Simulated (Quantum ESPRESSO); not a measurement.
# The (110) face of fcc Sr (8-atom slab): surface electronic structure, part 4 of 7

Wanted: the bands by layer, the work function or ionisation potential, and valence spectra of the (110) face of fcc Sr (8-atom slab).

Quantum ESPRESSO 7.5; DFT, PBEsol, plane waves, ultrasoft GBRV pseudopotentials, scalar-relativistic.

So far, work function, upper face (eV): step 5 (planar potential and vacuum level) 2.60. Also gap on the k-mesh (eV): step 2 (the crystal that the slab is cut from) 0.0538.

### Step 6. Projected DOS and spectra

projwfc.x splits the states by atom and shell, which the spectra need, since each shell has its own cross section.

Contents of projwfc.in:

```
&projwfc
  prefix = 'pes'
  outdir = './tmp'
  filpdos = 'pes'
  ngauss = 0
  degauss = 0.01102
  DeltaE = 0.05
  Emin = -27.92
  Emax = 14.08
/
```

The run is started by

```console
$ OMP_NUM_THREADS=1 mpirun -n 4 projwfc.x -in projwfc.in > projwfc.out
```

What it wrote:

```text
[banner, memory and clock lines left out]
Program PROJWFC v.7.5 starts

          URL

     ./tmp/pes.save/

     IMPORTANT: XC functional enforced from input :
     Exchange-correlation= PBESOL
                           (   1   4  10   8   0   0   0)
     Any further DFT definition will be discarded
     Please, verify this is what you really want

     Check: negative core charge=   -0.000001

     negative rho (up, down):  5.179E-01 0.000E+00

     Gaussian broadening (read from input): ngauss,degauss=   0    0.011020

     Calling projwave ....
     one sub-group per band group will be used

     linear algebra parallelized on   4 procs

  Problem Sizes
  natomwfc =          104
  nx       =           52
  nbnd     =           65
  nkstot   =           24
  npwx     =         5375
  nkb      =          144

     Atomic states used for projection
     (read from pseudopotential files):

     state #   1: atom   1 (Sr ), wfc  1 (l=0 m= 1)
     state #   2: atom   1 (Sr ), wfc  2 (l=1 m= 1)
     state #   3: atom   1 (Sr ), wfc  2 (l=1 m= 2)
     state #   4: atom   1 (Sr ), wfc  2 (l=1 m= 3)
     state #   5: atom   1 (Sr ), wfc  3 (l=2 m= 1)
     state #   6: atom   1 (Sr ), wfc  3 (l=2 m= 2)
     state #   7: atom   1 (Sr ), wfc  3 (l=2 m= 3)
     state #   8: atom   1 (Sr ), wfc  3 (l=2 m= 4)
     state #   9: atom   1 (Sr ), wfc  3 (l=2 m= 5)
     state #  10: atom   1 (Sr ), wfc  4 (l=0 m= 1)
     state #  11: atom   1 (Sr ), wfc  5 (l=1 m= 1)
     state #  12: atom   1 (Sr ), wfc  5 (l=1 m= 2)
     state #  13: atom   1 (Sr ), wfc  5 (l=1 m= 3)
     state #  14: atom   2 (Sr ), wfc  1 (l=0 m= 1)
     state #  15: atom   2 (Sr ), wfc  2 (l=1 m= 1)
     state #  16: atom   2 (Sr ), wfc  2 (l=1 m= 2)
[...]
state #  97: atom   8 (Sr ), wfc  3 (l=2 m= 2)
     state #  98: atom   8 (Sr ), wfc  3 (l=2 m= 3)
     state #  99: atom   8 (Sr ), wfc  3 (l=2 m= 4)
     state # 100: atom   8 (Sr ), wfc  3 (l=2 m= 5)
     state # 101: atom   8 (Sr ), wfc  4 (l=0 m= 1)
     state # 102: atom   8 (Sr ), wfc  5 (l=1 m= 1)
     state # 103: atom   8 (Sr ), wfc  5 (l=1 m= 2)
     state # 104: atom   8 (Sr ), wfc  5 (l=1 m= 3)

 k =   0.0000000000  0.0000000000  0.0000000000
==== e(   1) =   -35.08876 eV ====
     psi = 0.473*[#   1]+0.473*[#  92]+0.011*[#  24]+0.011*[#  89]+0.004*[#  23]
          +0.004*[#  88]+0.004*[#   8]+0.004*[#  99]+0.003*[#  37]+0.003*[#  76]
          +0.001*[#  31]+0.001*[#  70]
    |psi|^2 = 1.000
==== e(   2) =   -35.08875 eV ====
     psi = 0.473*[#   1]+0.473*[#  92]+0.011*[#  24]+0.011*[#  89]+0.004*[#  23]
          +0.004*[#  88]+0.004*[#   8]+0.004*[#  99]+0.003*[#  37]+0.003*[#  76]
          +0.001*[#  31]+0.001*[#  70]
    |psi|^2 = 1.000
==== e(   3) =   -34.51174 eV ====
     psi = 0.458*[#  40]+0.458*[#  53]+0.017*[#  37]+0.017*[#  76]+0.008*[#  50]
          +0.008*[#  63]+0.005*[#  36]+0.005*[#  75]+0.003*[#  24]+0.003*[#  89]
          +0.002*[#  27]+0.002*[#  66]+0.002*[#  44]+0.002*[#  57]+0.001*[#  23]
          +0.001*[#  88]
    |psi|^2 = 1.000
==== e(   4) =   -34.50326 eV ====
     psi = 0.465*[#  40]+0.465*[#  53]+0.010*[#  50]+0.010*[#  63]+0.009*[#  49]
          +0.009*[#  62]+0.007*[#  47]+0.007*[#  60]+0.002*[#  37]+0.002*[#  76]
          +0.002*[#  24]+0.002*[#  31]+0.002*[#  70]+0.002*[#  89]
    |psi|^2 = 1.000
==== e(   5) =   -34.45906 eV ====
     psi = 0.445*[#  14]+0.445*[#  79]+0.017*[#  27]+0.017*[#  66]+0.010*[#  37]
          +0.010*[#  76]+0.008*[#  11]+0.008*[# 102]+0.006*[#  50]+0.006*[#  63]
          +0.005*[#  10]+0.005*[# 101]+0.003*[#  21]+0.003*[#  86]+0.002*[#  36]
          +0.002*[#  75]+0.001*[#   8]+0.001*[#  23]+0.001*[#  99]
    |psi|^2 = 1.000
==== e(   6) =   -34.45906 eV ====
     psi = 0.447*[#  14]+0.447*[#  79]+0.017*[#  27]+0.017*[#  66]+0.008*[#  37]
          +0.008*[#  76]+0.008*[#  11]+0.008*[# 102]+0.005*[#  10]+0.005*[# 101]
          +0.003*[#  21]+0.003*[#  86]+0.003*[#  50]+0.003*[#  63]+0.002*[#  36]
          +0.002*[#  49]+0.002*[#  62]+0.002*[#  75]+0.001*[#   8]+0.001*[#  44]
          +0.001*[#  57]+0.001*[#  99]
    |psi|^2 = 1.000
==== e(   7) =   -34.43377 eV ====
     psi = 0.440*[#  27]+0.440*[#  66]+0.019*[#  14]+0.019*[#  79]+0.013*[#  50]
          +0.013*[#  63]+0.006*[#  24]+0.006*[#  89]+0.004*[#  36]+0.004*[#  75]
          +0.004*[#  34]+0.004*[#  73]+0.004*[#  23]+0.004*[#  88]+0.002*[#  44]
          +0.002*[#  57]+0.002*[#  21]+0.002*[#  86]+0.001*[#   5]+0.001*[#  96]
          +0.001*[#  40]+0.001*[#  53]
    |psi|^2 = 1.000
==== e(   8) =   -34.43361 eV ====
     psi = 0.450*[#  27]+0.450*[#  66]+0.018*[#  14]+0.018*[#  79]+0.007*[#  24]
          +0.007*[#  89]+0.004*[#  34]+0.004*[#  73]+0.004*[#  23]+0.004*[#  88]
          +0.004*[#  49]+0.004*[#  62]+0.003*[#  36]+0.003*[#  75]+0.002*[#  50]
          +0.002*[#  63]+0.002*[#  21]+0.002*[#  40]+0.002*[#  53]+0.002*[#  86]
          +0.001*[#   5]+0.001*[#  96]+0.001*[#  47]+0.001*[#  60]
    |psi|^2 = 1.000
==== e(   9) =   -17.10640 eV ====
     psi = 0.492*[#   2]+0.492*[#  93]+0.002*[#  18]+0.002*[#  28]+0.002*[#  37]
          +0.002*[#  67]+0.002*[#  76]+0.002*[#  83]
    |psi|^2 = 1.000
==== e(  10) =   -17.10639 eV ====
     psi = 0.492*[#   2]+0.492*[#  93]+0.002*[#  18]+0.002*[#  28]+0.002*[#  37]
          +0.002*[#  67]+0.002*[#  76]+0.002*[#  83]
    |psi|^2 = 1.000
==== e(  11) =   -17.06859 eV ====
     psi = 0.490*[#   3]+0.490*[#  94]+0.003*[#  25]+0.003*[#  90]+0.003*[#  16]
          +0.003*[#  81]+0.003*[#  19]+0.003*[#  84]
    |psi|^2 = 1.000
==== e(  12) =   -17.06858 eV ====
     psi = 0.490*[#   3]+0.490*[#  94]+0.003*[#  25]+0.003*[#  90]+0.003*[#  16]
          +0.003*[#  81]+0.003*[#  19]+0.003*[#  84]
    |psi|^2 = 1.000
==== e(  13) =   -16.98742 eV ====
     psi = 0.486*[#   4]+0.486*[#  95]+0.013*[#  13]+0.013*[# 104]
    |psi|^2 = 1.000
==== e(  14) =   -16.98741 eV ====
     psi = 0.486*[#   4]+0.486*[#  95]+0.013*[#  13]+0.013*[# 104]
    |psi|^2 = 1.000
==== e(  15) =   -16.56487 eV ====
     psi = 0.410*[#  42]+0.410*[#  55]+0.064*[#  29]+0.064*[#  68]+0.014*[#  16]
[...]
+0.002*[#  32]+0.002*[#  71]
    |psi|^2 = 1.000
==== e(  16) =   -16.54079 eV ====
     psi = 0.359*[#  41]+0.359*[#  54]+0.121*[#  15]+0.121*[#  80]+0.008*[#  28]
[...]
|psi|^2 = 1.000
[...]
psi = 0.314*[#  41]+0.314*[#  54]+0.147*[#  15]+0.147*[#  80]+0.029*[#  28]
[...]
psi = 0.202*[#  29]+0.202*[#  68]+0.154*[#  42]+0.154*[#  55]+0.131*[#  16]
[...]
+0.001*[#   6]+0.001*[#  94]+0.001*[#  97]
[...]
+0.002*[#  97]
[...]
+0.011*[#  65]+0.003*[#  17]+0.003*[#  82]
[...]
+0.001*[#  97]
[...]
+0.001*[# 101]+0.001*[# 102]+0.001*[#  18]+0.001*[#  83]
[...]
+0.001*[#  76]+0.001*[#  11]+0.001*[# 102]
[...]
+0.001*[#  52]+0.001*[#  65]
[...]
+0.002*[#  52]+0.002*[#  65]
[...]
+0.001*[#  51]+0.001*[#  64]+0.001*[#  19]+0.001*[#  84]
[...]
+0.002*[#  51]+0.002*[#  64]
[...]
+0.003*[#   1]+0.003*[#  92]+0.001*[#  31]+0.001*[#  70]
[...]
+0.003*[#  67]
[...]
+0.002*[#  83]
[...]
+0.001*[#  28]+0.001*[#  67]
[...]
+0.001*[#  89]
[...]
+0.002*[#  93]+0.001*[#  41]+0.001*[#  54]
[...]
+0.001*[#  44]+0.001*[#  57]+0.001*[#   1]+0.001*[#  92]
[...]
+0.001*[#   2]+0.001*[#  93]
[...]
+0.003*[#  50]+0.003*[#  63]+0.002*[#  28]+0.002*[#  67]
[...]
+0.002*[#  49]+0.002*[#  62]+0.002*[#  31]+0.002*[#  70]
[...]
+0.001*[#   3]+0.001*[#  29]+0.001*[#  68]+0.001*[#  94]
[...]
+0.001*[#  58]+0.001*[#  81]
[...]
+0.001*[#  76]
[...]
+0.006*[#  25]+0.006*[#  90]+0.001*[#   3]+0.001*[#  94]
[...]
+0.001*[#  75]
[...]
+0.001*[#   3]+0.001*[#  94]+0.001*[#  38]+0.001*[#  77]
[...]
+0.024*[#  25]+0.024*[#  90]+0.003*[#  38]+0.003*[#  77]
[...]
+0.004*[#  38]+0.004*[#  77]
[...]
+0.134*[#  61]+0.084*[#   9]+0.084*[# 100]
[...]
+0.001*[#  10]+0.001*[# 101]
[...]
+0.020*[#  25]+0.020*[#  90]+0.003*[#  38]+0.003*[#  77]
[...]
+0.116*[#  74]+0.015*[#  48]+0.015*[#  61]
[...]
+0.002*[#  18]+0.002*[#  83]
[...]
+0.074*[#  59]+0.034*[#  20]+0.034*[#  85]
[...]
+0.036*[#  59]+0.001*[#  26]+0.001*[#  91]
[...]
+0.072*[#  87]+0.014*[#  35]+0.014*[#  74]
[...]
k =   0.0000000000  0.1414213125  0.0000000000
[...]
+0.001*[#  70]+0.001*[#  10]+0.001*[# 101]
[...]
+0.001*[#  70]+0.001*[#  10]+0.001*[# 101]
[...]
+0.001*[#  78]
[...]
+0.001*[#  13]+0.001*[# 104]+0.001*[#  36]+0.001*[#  75]
[...]
+0.001*[# 104]+0.001*[#  44]+0.001*[#  57]
[...]
+0.001*[#   5]+0.001*[#  96]+0.001*[#  21]+0.001*[#  86]
[...]
psi = 0.488*[#   4]+0.488*[#  95]+0.009*[#  13]+0.009*[# 104]
[...]
psi = 0.488*[#   4]+0.488*[#  95]+0.009*[#  13]+0.009*[# 104]
[...]
+0.001*[#  65]
[...]
+0.002*[#  60]
[...]
+0.001*[#  97]
[...]
+0.002*[#  82]
[...]
+0.001*[#  10]+0.001*[# 101]
[...]
+0.002*[#  65]
[...]
+0.002*[#  51]+0.002*[#  64]
[...]
+0.001*[#  85]
[...]
+0.001*[#  86]
[...]
k =   0.0000000000  0.2828426250  0.0000000000
[...]
+0.001*[#  78]+0.001*[#  34]+0.001*[#  73]
[...]
k =   0.0000000000  0.4242639376  0.0000000000
[...]
+0.001*[#  70]+0.001*[#  18]+0.001*[#  83]
[...]
+0.002*[#  72]+0.002*[#  98]+0.001*[#  44]+0.001*[#  57]
[...]
+0.002*[#   5]+0.002*[#  96]+0.001*[#  40]+0.001*[#  53]
[...]
+0.001*[#  91]+0.001*[#  37]+0.001*[#  76]
[...]
+0.001*[#  91]+0.001*[#  37]+0.001*[#  76]
[...]
+0.001*[#  78]+0.001*[#  37]+0.001*[#  76]
[...]
+0.001*[#  32]+0.001*[#  71]+0.001*[#  38]+0.001*[#  77]
[...]
+0.001*[#  75]
[...]
+0.001*[#  83]+0.001*[#  89]
[...]
+0.002*[#  89]
[...]
+0.001*[#  65]
[...]
+0.001*[#  90]+0.001*[# 103]
[...]
+0.001*[#  88]
[...]
+0.002*[#  52]+0.002*[#  65]+0.002*[#  26]+0.002*[#  91]
[...]
+0.001*[#  51]+0.001*[#  64]
[...]
+0.002*[#  56]+0.002*[#  26]+0.002*[#  91]
[...]
+0.001*[#  31]+0.001*[#  70]+0.001*[#  92]+0.001*[#   8]
[...]
+0.007*[#  52]+0.007*[#  65]+0
[... cut ...]
[#  55]+0.002*[#  75]+0.002*[#  28]
[...]
+0.001*[#  38]+0.001*[#  77]
[...]
+0.001*[#  54]+0.001*[#  73]+0.001*[#  29]+0.001*[#  68]
[...]
+0.001*[#  54]+0.001*[#  73]+0.001*[#  29]+0.001*[#  68]
[...]
+0.001*[#  16]+0.001*[#  47]+0.001*[#  60]
[...]
+0.001*[#  16]+0.001*[#  47]+0.001*[#  60]
[...]
+0.001*[#  85]
[...]
+0.001*[#  85]
[...]
|psi|^2 = 0.994
==== e(  51) =     3.15209 eV ====
     psi = 0.121*[#  46]+0.121*[#  59]+0.067*[#  35]+0.067*[#  74]+0.060*[#  20]
[...]
+0.001*[# 101]
    |psi|^2 = 0.993
==== e(  52) =     3.15209 eV ====
     psi = 0.121*[#  46]+0.121*[#  59]+0.067*[#  35]+0.067*[#  74]+0.060*[#  20]
[...]
+0.001*[# 101]
    |psi|^2 = 0.993
==== e(  53) =     3.45753 eV ====
     psi = 0.135*[#  20]+0.135*[#  85]+0.087*[#   9]+0.087*[# 100]+0.040*[#   7]
[...]
+0.001*[#  45]+0.001*[#  58]
    |psi|^2 = 0.990
==== e(  54) =     3.45753 eV ====
     psi = 0.135*[#  20]+0.135*[#  85]+0.087*[#   9]+0.087*[# 100]+0.040*[#   7]
[...]
+0.001*[#  45]+0.001*[#  58]
    |psi|^2 = 0.990
==== e(  55) =     3.72210 eV ====
     psi = 0.077*[#   6]+0.077*[#  97]+0.050*[#  33]+0.050*[#  72]+0.047*[#   5]
[...]
+0.001*[#  32]+0.001*[#  71]
    |psi|^2 = 0.988
==== e(  56) =     3.72210 eV ====
     psi = 0.077*[#   6]+0.077*[#  97]+0.050*[#  33]+0.050*[#  72]+0.047*[#   5]
[...]
+0.001*[#  32]+0.001*[#  71]
    |psi|^2 = 0.988
==== e(  57) =     3.97049 eV ====
     psi = 0.187*[#   5]+0.187*[#  96]+0.075*[#  31]+0.075*[#  70]+0.036*[#  44]
[...]
+0.004*[#  19]+0.004*[#  84]+0.004*[# 100]+0.002*[#  12]+0.002*[#  35]
          +0.002*[#  74]+0.002*[# 103]+0.002*[#  36]+0.002*[#  75]
    |psi|^2 = 0.988
==== e(  58) =     3.97052 eV ====
     psi = 0.187*[#   5]+0.187*[#  96]+0.075*[#  31]+0.075*[#  70]+0.036*[#  44]
          +0.036*[#  57]+0.035*[#  22]+0.035*[#  87]+0.026*[#   6]+0.026*[#  97]
          +0.026*[#  34]+0.026*[#  73]+0.017*[#  32]+0.017*[#  71]+0.012*[#  11]
          +0.012*[# 102]+0.010*[#  46]+0.010*[#  59]+0.009*[#  48]+0.009*[#  61]
          +0.008*[#  21]+0.008*[#  86]+0.007*[#  20]+0.007*[#  85]+0.007*[#   8]
          +0.007*[#  99]+0.006*[#  18]+0.006*[#  45]+0.006*[#  58]+0.006*[#  83]
          +0.004*[#  47]+0.004*[#  60]+0.004*[#  33]+0.004*[#  72]+0.004*[#  19]
          +0.004*[#  84]+0.004*[#   9]+0.004*[# 100]+0.002*[#  35]+0.002*[#  74]
          +0.002
```

Run time: 5.2 s. Hardware: 4 MPI ranks of Arm Neoverse V1, shared host.

This step gave:

* zero of energy: Fermi level
* share of occupied states in no projected shell: 6.00e-4 of the occupied states in the window
* DOS at the Fermi level: 11.80 states/eV/cell

The DOS has structure finer than the step of the table below, so its rows give means over 2 eV, whole bins alone (the curve runs from -21.2 to 2.22 eV). Peaks (eV: height): total -19.2: 40.8, -18.6: 112, 0.7: 20.7; Sr 4d 0.5: 16.1; Sr 5p -18.5: 1.66, -1.3: 2.58, 0.1: 5.30, 2.0: 1.89; Sr 5s -3.0: 1.38, -2.6: 1.58, -1.7: 1.64, -1.2: 1.70; Sr 4p -19.2: 40.1, -18.6: 109.

The DOS by E, zero at the Fermi level; means over each step; values in states/eV/cell:

```tsv
E (eV)	total	Sr 4d	Sr 5p	Sr 5s	Sr 4p
-20	5.24	0.0298	0.0483	0.00927	5.15
-18	18.8	0.145	0.283	0.0396	18.3
-16	0	0	0	0	0
-14	0	0	0	0	0
-12	0	0	0	0	0
-10	0	0	0	0	0
-8	0	0	0	0	0
-6	0	0	0	0	0
-4	0.320	0.00370	0.0683	0.247	0
-2	3.89	0.837	1.61	1.44	0
0	13.0	8.99	3.22	0.671	0
```

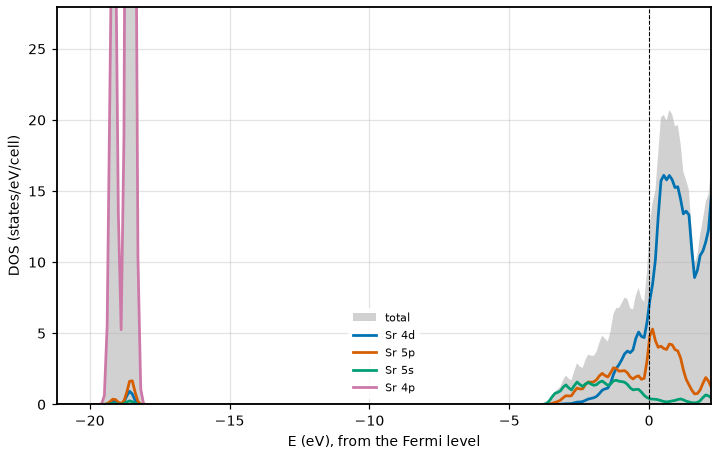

DOS against E. The peaks of deep states run off the scale.

Sums over each group's atoms; a table of it gives point samples, which can step over narrow peaks. The DOS of the group by E, zero at the Fermi level; 7 of 20 lines; values in states/eV:

```tsv
E (eV)	other layers: Sr 4d	middle: Sr 4d	other layers: Sr 5p	layer 2: Sr 4d	layer 1: Sr 4d	layer 3: Sr 4d	middle: Sr 5p
-20	0	0	0	0	0	0	0
-18	3.8e-4	2.8e-4	0.00175	1.6e-4	1.0e-4	1.2e-4	9.6e-4
-16	0	0	0	0	0	0	0
-14	0	0	0	0	0	0	0
-12	0	0	0	0	0	0	0
-10	0	0	0	0	0	0	0
-8	0	0	0	0	0	0	0
-6	0	0	0	0	0	0	0
-4	0	0	4.8e-6	0	0	0	0
-2	0.171	0.134	0.612	0.0538	0.0479	0.0697	0.408
0	2.61	1.68	1.57	0.950	0.850	0.808	0.940
2	4.74	1.92	0.771	1.23	2.26	1.25	0.0314
```

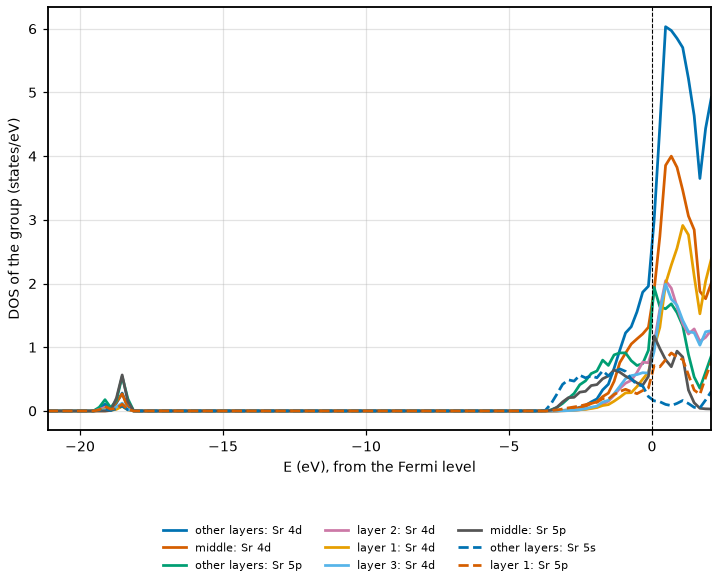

DOS of the group, plotted against E.

Simulated valence spectra by photon energy, shown to 13 eV, since a deeper line would dwarf them at some energies; the 100 % can be that line's tail at the edge; this run's widths, added to any smearing of the DOS itself: Gaussian 0.1 eV, Lorentzian 0.05 eV. Table of intensity by binding energy, zero at the Fermi level; values in % of the maximum within 13 eV:

```tsv
binding energy (eV)	21.2 eV	100 eV	150 eV	1486.7 eV	5414.7 eV
-1	0.457	0.565	0.511	0.645	0.680
0	61.3	52.9	59.1	57.9	37.3
1	64.3	90.3	72.0	82.7	99.2
2	12.4	47.9	23.4	36.4	72.9
3	2.18	33.4	12.1	21.9	57.2
4	0.125	0.595	0.310	0.626	1.15
5	0.0641	0.253	0.165	0.415	0.618
6	0.0404	0.191	0.136	0.404	0.569
7	0.0280	0.176	0.131	0.438	0.603
8	0.0206	0.182	0.139	0.500	0.682
9	0.0158	0.201	0.157	0.593	0.805
10	0.0125	0.236	0.186	0.725	0.982
11	0.0101	0.289	0.229	0.917	1.24
12	-	0.372	0.297	1.21	1.63
```

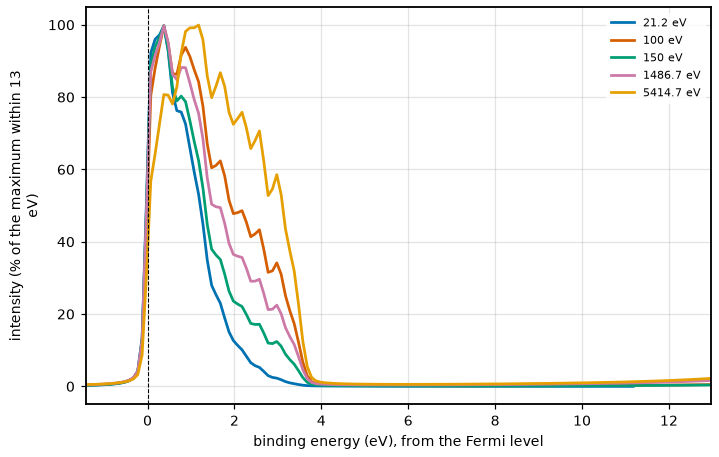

Intensity, plotted against binding energy.

Maxima picked by a test of local sharpness, so broad peaks and shoulders can be missing; peaks within 0.45 eV of a curve's cut are left out. Valence peaks, by row:

```tsv
photon energy (eV)	binding energy (eV)	height (% of the maximum within 13 eV)	main shell	its share (%)
21.2	0.3503	100	Sr 4d	97.41
21.2	0.1003	96.77	Sr 4d	97.18
100	19.15	2115	Sr 4p	99.71
100	18.55	3516	Sr 4p	99.47
100	2.95	34.17	Sr 5s	93.03
100	2.55	43.78	Sr 5s	87.88
100	2.15	48.86	Sr 5s	80.56
100	1.65	62.65	Sr 5s	68.82
100	0.8503	93.95	Sr 4d	49.73
100	0.4003	100	Sr 4d	65.36
150	19.15	1545	Sr 4p	99.66
150	18.55	2935	Sr 4p	99.4
150	2.95	12.46	Sr 5s	83.79
150	2.55	17.45	Sr 5s	71.49
150	0.8003	80.5	Sr 4d	80.01
150	0.3503	100	Sr 4d	87.96
150	0.1503	94.23	Sr 4d	90.71
1487	19.15	5065	Sr 4p	99.88
1487	18.55	13300	Sr 4p	99.83
1487	2.95	22.58	Sr 5s	81.39
1487	2.55	30.01	Sr 5s	71.13
1487	1.65	50.01	Sr 5s	45.69
1487	0.8003	88.89	Sr 4d	63.65
1487	0.4003	100	Sr 4d	74.76
1487	0.1503	91.74	Sr 4d	79.03
5415	19.15	6673	Sr 4p	99.91
5415	18.55	18085	Sr 4p	99.87
5415	2.95	58.63	Sr 5s	91.89
5415	2.55	71.25	Sr 5s	87.59
5415	2.15	76	Sr 5s	82.81
5415	1.7	86.87	Sr 5s	77.44
5415	1.15	100	Sr 5s	69.84
5415	0.9503	99.27	Sr 5s	66.94
5415	0.4003	81.81	Sr 5s	53.36
```

(Continued in part 5 of 7.)

[Logs are printed without paths, hosts, clocks, repeated set-up lines and the standing remarks that a program may print on its own settings, such as how far it seeks lower states.]

[Hosts, paths, dates, database ids (printed as entryN), source tags and the programs' standing remarks are cut or masked in the printed files.]

[Maps of the electrostatic potential energy from the unnamed code leave out the sawtooth potential of an applied field or a dipole correction, so their vacuum need not be flat; work functions include it.]
